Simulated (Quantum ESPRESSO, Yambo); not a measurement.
# Excitons of GaN (F-43m): kernels and approximations, part 2 of 4

Aim: the absorption spectrum of GaN (F-43m) with electron-hole interaction, and what each part of the kernel does.

Quantum ESPRESSO 7.5 and Yambo 5.3.0; PBE and many-body steps on it, plane waves. Known limits of the many-body steps: not at the basis limit; no spin-orbit coupling; coarse k mesh; bindings not settled in the k mesh.

So far. Step 4 (Screening and self-energy, 4×4×4 mesh, 64 bands …): The gap on the mesh goes from 1.75 eV to 2.53 eV, a correction of +0.78 eV. Step 5 (Empty states on the mesh, 4×4×4 mesh, 21 bands): On this mesh the gap is 1.753 eV.

## Step 7: Excitons

Light makes an electron and a hole together. The Bethe-Salpeter equation adds their screened attraction and their exchange, in a window of bands around the gap.

This step: Bethe-Salpeter equation on PBE with a scissors shift, plane waves, norm-conserving pseudopotentials.

bse3.in

```
optics
bss
bse
em1s
dipoles
rim_cut
RandQpts= 1000000
RandGvec= 1 RL
Chimod= "HARTREE"
BSKmod= "SEX"
BSEmod= "resonant"
BSSmod= "d"
BSENGexx= 20 Ry
BSENGBlk= 4 Ry
% BSEQptR
 1 | 1 |
%
% BSEBands
 11 | 14 |
%
% BEnRange
 0 | 5 | eV
%
% BDmRange
 0.1 | 0.1 | eV
%
BEnSteps= 101
% BLongDir
 1 | 0 | 0 |
%
% BndsRnXs
 5 | 21 |
%
NGsBlkXs= 4 Ry
% LongDrXs
 1 | 1 | 1 |
%
% KfnQP_E
 0.778 | 1.0 | 1.0 |
%
WRbsWF
FFTGvecs= 47 Ry
```

On the command line:

```
OMP_NUM_THREADS=1 mpirun -n 8 yambo -F bse3.in -J bse3 -C bse3 > bse3.log
```

Output:

```text
 Yambo, version 5.3.0

 [02] CORE Variables Setup
 =========================

  [... cell, symmetries and grids as in the set-up ...]

  [02.05] Energies & Occupations
  ==============================

  [X] === General ===
  [X] Electronic Temperature                        :  0.000000  0.000000 [eV K]
  [X] Bosonic    Temperature                        :  0.000000  0.000000 [eV K]
  [X] Finite Temperature mode                       : no
  [X] El. density                                   :  0.11360E+25 [cm-3]
  [X] Fermi Level                                   :  11.62933 [eV]

  [X] === Gaps and Widths ===
  [X] Conduction Band Min                           :  1.752814 [eV]
  [X] Valence Band Max                              :  0.000000 [eV]
  [X] Filled Bands                                  :  13
  [X] Empty Bands                                   :  14  21
  [X] Direct Gap                                    :  1.752814 [eV]
  [X] Direct Gap localized at k                     :  1
  [X] Indirect Gap                                  :  1.752814 [eV]
  [X] Indirect Gap between kpts                     :  1  1
  [X] Last valence band width                       :  3.622458 [eV]
  [X] 1st conduction band width                     :  4.731741 [eV]

 [03] Transferred momenta grid and indexing
 ==========================================

 [BZ sampling] Q-grid is User defined and/or read from the database

 IBZ Q-points                                      :   8
 BZ  Q-points                                      :   64

 K/Q-points units:
 rlu = crystal or reduced units; cc = cartesian coordinates; iku = interal k-units

 Q [1]          [rlu]:  0.000000  0.000000  0.000000
 Q [2]          [rlu]:  0.10757E-16  0.10757E-16  0.25000
 Q [3]          [rlu]: -0.21514E-16 -0.21514E-16 -0.50000
 Q [4]          [rlu]: -0.23091E-16  0.25000      0.25000
 Q [5]          [rlu]: -0.11141E-16  0.25000      0.50000
 Q [6]          [rlu]: -0.21514E-16  0.25000     -0.25000
 Q [7]          [rlu]:  0.46183E-16 -0.50000     -0.50000
 Q [8]          [rlu]:  0.250000 -0.500000 -0.250000

  [03.01] X + BSE indexes
  =======================

   [03.01.01] Sigma indexes
   ========================

 [04] Coloumb potential Random Integration (RIM)
 ===============================================

  [04.01] RIM initialization
  ==========================

  * Diagonal components only detected *

  8 x (sBL volume)        :  0.200747 [a.u.]
  sBZ random points       :  1000000
  Points outside the sBZ  :   7996195
  RL volume               :  1.605979 [a.u.]
  Integrated volume       :  1.606744 [a.u.]

  [04.02] RIM integrals
  =====================

  Gamma point sphere radius             :  0.106210 [a.u.]
  Points outside the sphere             :   799659
  [Int_sBZ(q=0) 1/q^2]*(Vol_sBZ)^(-1/3) =:  7.764404
                                 should be <:  7.795600

  Summary of Coulomb integrals for non-metallic bands |Q|[au] RIM/Bare

  Q [1] 0.100000E-4 0.995998 * Q [2] 0.319443 1.065507
  Q [4] 0.368862 1.063520 * Q [6] 0.521649 1.025994
  Q [5] 0.611688 1.019443 * Q [3] 0.638887 1.016823
  Q [7] 0.737723 1.013697 * Q [8] 0.824799 1.010734

 [05] External/Internal QP corrections
 =====================================

 [QP_apply] Action to be applied: USER defined scissor

  [05.01]  QP corrections report
  ==============================

  [K+QP] === General ===
  [K+QP] Electronic Temperature                     :  0.000000  0.000000 [eV K]
  [K+QP] Bosonic    Temperature                     :  0.000000  0.000000 [eV K]
  [K+QP] Finite Temperature mode                    : no
  [K+QP] El. density                                :  0.11360E+25 [cm-3]
  [K+QP] Fermi Level                                :  0.000000 [eV]

  [K+QP] === Gaps and Widths ===
  [K+QP] Conduction Band Min                        :  2.530814 [eV]
  [K+QP] Valence Band Max                           :  0.000000 [eV]
  [K+QP] Filled Bands                               :  13
[...]

 [11] Game Over & Game summary
```

On 8 MPI ranks of Arm Neoverse V2, shared host.

This step gave:

```
transitions in the window                                      : 192
direct gap of the transition levels                            : 2.531 eV
lowest state                                                   : 2.210 eV
first strong exciton (over a fiftieth of the strongest listed) : 2.210 eV
binding of the lowest state below the direct gap               : 0.3207 eV
Coulomb term of one mesh cell                                  : 0.3988 eV
```

The binding is 0.80 times the screened Coulomb term of one mesh cell (0.40 eV), so it is not shown settled.

The lowest state lies at 2.210 eV, 0.321 eV under the direct gap.

Lines within 3 meV are set at the lowest of them, and the highest group, which the list may cut short, is left out; lines within 3 meV are set at the lowest of them, and the highest group, which the list may cut short, is left out. Exciton lines, with heights relative to the strongest:

```csv
position (eV),lines merged,"strength, relative"
2.210,3,88
4.941,3,100
5.035,3,0.0
5.052,2,0.0
5.069,3,0.0
5.079,2,0.0
5.095,3,0.1
```

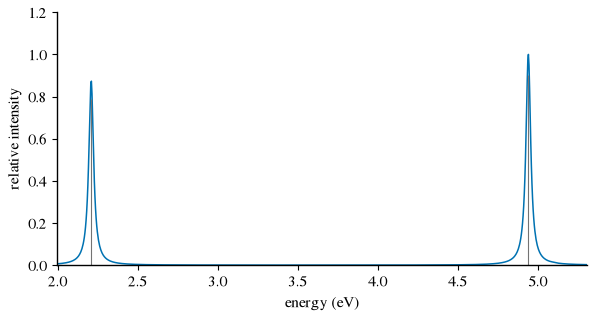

The exciton spectrum, broadened with Lorentzians of width 0.036 eV; bars mark the lines.

The ε₂ has structure finer than the step of the table below, so its rows give means over 0.5 eV, whole bins alone (the curve runs from 0 to 5 eV). Peaks (eV: height): BSE 2.20: 32.0, 4.95: 36.9; no electron-hole interaction 2.55: 26.7.

Field along x; broadening 0.1 eV; transition window only. Limits: finite bands, cutoff and mesh; no spin-orbit coupling; coarse k mesh; exciton not shown settled in the k mesh. Table of ε₂ by photon energy; means over each step:

```csv
photon energy (eV),BSE,no electron-hole interaction
0.5,0.147,0.0957
1.0,0.272,0.154
1.5,0.768,0.314
2.0,11.2,1.25
2.5,6.72,13.2
3.0,0.711,1.71
3.5,0.444,0.442
4.0,0.633,0.349
4.5,2.72,0.548
```

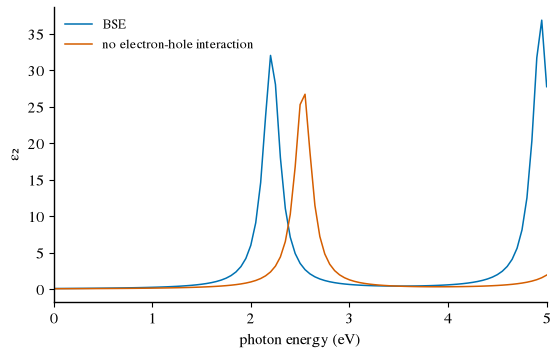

ε₂ against photon energy.

## Step 8: Triplet (no exchange term)

bse4.in, as its differences from bse3.in of step 7:

```diff
@@ -12,3 +12,3 @@
 BSSmod= "d"
-BSENGexx= 20 Ry
+BSENGexx= 1 RL
 BSENGBlk= 4 Ry
```

On the command line:

```
OMP_NUM_THREADS=1 mpirun -n 8 yambo -F bse4.in -J bse4,bse3_W -C bse4 > bse4.log
```

Output:

```text
 Yambo, version 5.3.0

 [02] CORE Variables Setup
 =========================

  [... cell, symmetries and grids as in the set-up ...]

  [02.05] Energies & Occupations
  ==============================

  [X] === General ===
  [X] Electronic Temperature                        :  0.000000  0.000000 [eV K]
  [X] Bosonic    Temperature                        :  0.000000  0.000000 [eV K]
  [X] Finite Temperature mode                       : no
  [X] El. density                                   :  0.11360E+25 [cm-3]
  [X] Fermi Level                                   :  11.62933 [eV]

  [X] === Gaps and Widths ===
  [X] Conduction Band Min                           :  1.752814 [eV]
  [X] Valence Band Max                              :  0.000000 [eV]
  [X] Filled Bands                                  :  13
  [X] Empty Bands                                   :  14  21
  [X] Direct Gap                                    :  1.752814 [eV]
  [X] Direct Gap localized at k                     :  1
  [X] Indirect Gap                                  :  1.752814 [eV]
  [X] Indirect Gap between kpts                     :  1  1
  [X] Last valence band width                       :  3.622458 [eV]
  [X] 1st conduction band width                     :  4.731741 [eV]

 [03] Transferred momenta grid and indexing
 ==========================================

 IBZ Q-points                                      :   8
 BZ  Q-points                                      :   64

 K/Q-points units:
 rlu = crystal or reduced units; cc = cartesian coordinates; iku = interal k-units

 Q [1]          [rlu]:  0.000000  0.000000  0.000000
 Q [2]          [rlu]:  0.10757E-16  0.10757E-16  0.25000
 Q [3]          [rlu]: -0.21514E-16 -0.21514E-16 -0.50000
[...]

 [11] Game Over & Game summary
[key lines of the parts left out:]
```

Hardware: 8 MPI ranks.

The lowest triplet lies at 2.153 eV; without spin-orbit coupling triplets are dark, so no spectrum is read.

## Step 9: Empty states on the mesh, 6×6×6 mesh, 21 bands

This step: Quantum ESPRESSO 7.5; DFT, PBE, plane waves, norm-conserving pseudopotentials.

pw.in

```
&control
  calculation = 'nscf'
  prefix = 'x'
  outdir = 'o'
  pseudo_dir = 'pseudo'
/
&system
  ibrav = 0
  nat = 2
  ntyp = 2
  ecutwfc = 104.0
  nbnd = 21
  force_symmorphic = .true.
/
&electrons
  conv_thr = 1e-9
  electron_maxstep = 80
  diago_full_acc = .true.
  diago_thr_init = 5e-6
/
ATOMIC_SPECIES
  Ga 69.723 Ga.upf
  N 14.007 N.upf
CELL_PARAMETERS angstrom
  0.0000000000 2.2535006075 2.2535006075
  2.2535006075 0.0000000000 2.2535006075
  2.2535006075 2.2535006075 0.0000000000
ATOMIC_POSITIONS crystal
  Ga 0.0000000000 0.0000000000 0.0000000000
  N 0.7500000000 0.7500000000 0.7500000000
K_POINTS automatic
  6 6 6 0 0 0
```

On the command line:

```
OMP_NUM_THREADS=1 mpirun -n 8 pw.x -nk 4 -in pw.in > pw.out
```

Output:

```text
[banner, memory and clock lines left out]
Program PWSCF v.7.5 starts

     Atomic positions and unit cell read from directory:
     o/x.save/

     Message from routine setup:
     using ibrav=0 with symmetry is DISCOURAGED, use correct ibrav instead

     bravais-lattice index     =            0
     lattice parameter (alat)  =       6.0224  a.u.
     unit-cell volume          =     154.4542 (a.u.)^3
     number of atoms/cell      =            2
     number of atomic types    =            2
     number of electrons       =        26.00
[...]
-130.4589 -81.1981 -81.1977 -81.1977  -3.9967  -1.8525  -1.8525  -1.7535
    -1.5772  -1.5772   9.3564  11.3596  11.3596  14.9851  20.9322  22.3435
    22.3435  28.4271  28.5084  28.5084  32.1970

          k = 0.2357 0.2357-0.2357 (  2785 PWs)   bands (ev):

  -130.4588 -81.1988 -81.1980 -81.1980  -3.5462  -1.8090  -1.8090  -1.5547
    -1.5547  -1.0723   6.2862  10.8816  10.8816  16.1244  20.2847  22.3075
    22.3075  27.2740  29.2725  29.2725  35.3494

          k =-0.3536-0.3536 0.3536 (  2788 PWs)   bands (ev):

     [... further k-points ...]

     highest occupied, lowest unoccupied level (ev):    11.6293   13.3821

     XML data file, pseudopotentials, collected wavefunctions
```

Elapsed: 1.3 s, on 8 MPI ranks; peak memory 0.05 GiB.

Numbers from this step:

```
gap                                                           : 1.753 eV
k of the valence top                                          : 0, 0, 0
k of the conduction bottom                                    : 0, 0, 0
least direct gap                                              : 1.753 eV
k points computed                                             : 16
lowest point of the top converged band, above the valence top : 18.82 eV
```

On this mesh the gap is 1.753 eV.

## Step 10: Conversion and set-up

This step: Yambo 5.3.0; conversion and set-up on PBE, plane waves, norm-conserving pseudopotentials.

On the command line:

```
(cd o/x.save; p2y > p2y.log; mv SAVE ../..); yambo > setup.log
```

Output:

```text
 Yambo, version 5.3.0

 [02] CORE Variables Setup
 =========================

  [02.01] Unit cells
  ==================

  Cell kind             :  FCC
  Atoms in the cell     :  Ga  N
  number of Ga atoms    :  1
  number of N  atoms    :  1

  List of atomic masses
  Mass of Ga    :  69.72300
  Mass of N     :  14.00700

  List of atomic coordinates    : [cc]
  Ga1       :  0.000000  0.000000  0.000000  order 1
  N1       :  6.387748  6.387748  6.387748  order 2

  Alat factors          :  4.258499  4.258499  4.258499 [a.u.]
  Direct lattice volume :  154.4542 [a.u.]
[...]
Q [ 1]         [rlu]:  0.000000  0.000000  0.000000
 Q [ 2]         [rlu]:  0.28534E-17  0.28534E-17  0.16667
 Q [ 3]         [rlu]:  0.57068E-17  0.57068E-17  0.33333
[...]
Q [ 8]         [rlu]: -0.21514E-16  0.16667     -0.33333
 Q [ 9]         [rlu]:  0.32371E-17  0.16667     -0.16667
 Q [10]         [rlu]: -0.57063E-17  0.33333      0.33333
     [... 4 further rows ...]
 Q [15]         [rlu]:  0.166667  0.333333 -0.333333
 Q [16]         [rlu]:  0.166667 -0.500000 -0.333333

  [03.01] X indexes
  =================

   [03.01.01] Sigma indexes
   ========================

 [06] Game Over & Game summary
```

Hardware: 1 MPI rank.

(Part 2 of 4 ends here.)

[Paths, hosts, dates, memory and timing lines, banners, echoed tables and standing remarks are left out of the program output.]

[Logs are printed without paths, hosts, clocks, repeated set-up lines and the standing remarks that a program may print on its own settings, such as how far it seeks lower states.]

[Runs of the session that timed out or met a known fault of the program may be left out.]

[Hosts, paths, dates, database ids (printed as entryN), source tags and the programs' standing remarks are cut or masked in the printed files.]
